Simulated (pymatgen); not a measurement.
# BeBr₂ seen with X-rays and with neutrons

BeBr₂ in the orthorhombic space group Ibam, a = 5.569 Å, b = 10.405 Å and c = 5.543 Å. The two patterns below are simulations from the same structure, for Cu Kα₁ radiation (1.5406 Å) and neutrons of 2.41 Å (without magnetic scattering). The axis Q = 4π sin θ/λ doesn’t depend on the wavelength, so lines of the same planes stand at the same place.

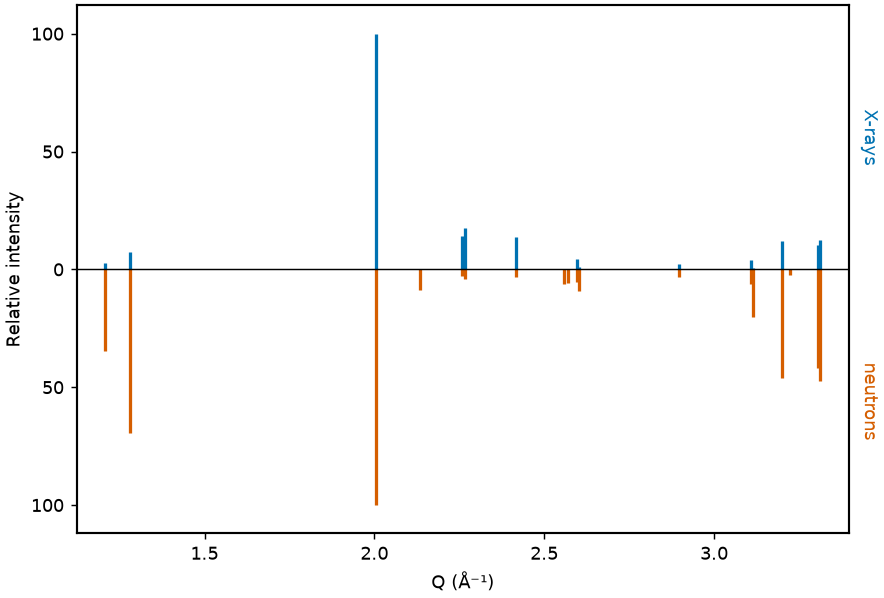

(121), at d = 3.135 Å, is the strongest line with both in the range shown. (110) goes from 8 % with X-rays to 69 % with neutrons. X-rays scatter from electrons, so Br with 35 of them outweighs Be with 4, and the atoms' scattering falls off towards high Q. Neutrons scatter from nuclei, without such a fall-off, and with scattering lengths that have nothing to do with the number of electrons: 6.8 fm for Br and 7.8 fm for Be. The X-ray pattern was computed with the atoms at rest, the neutron pattern with B factors of 1.1 to 2.4 Å². Both patterns are scaled to their strongest line in the range shown; lines under about 1 % are missing.

Measured cost of the runs behind these results (pymatgen, BeBr2), all on 1 thread of Arm Neoverse V2, shared host:

| run | wall time |
| --- | --- |
| X-ray powder pattern | 1.2 s |
| neutron powder pattern | 1.2 s |
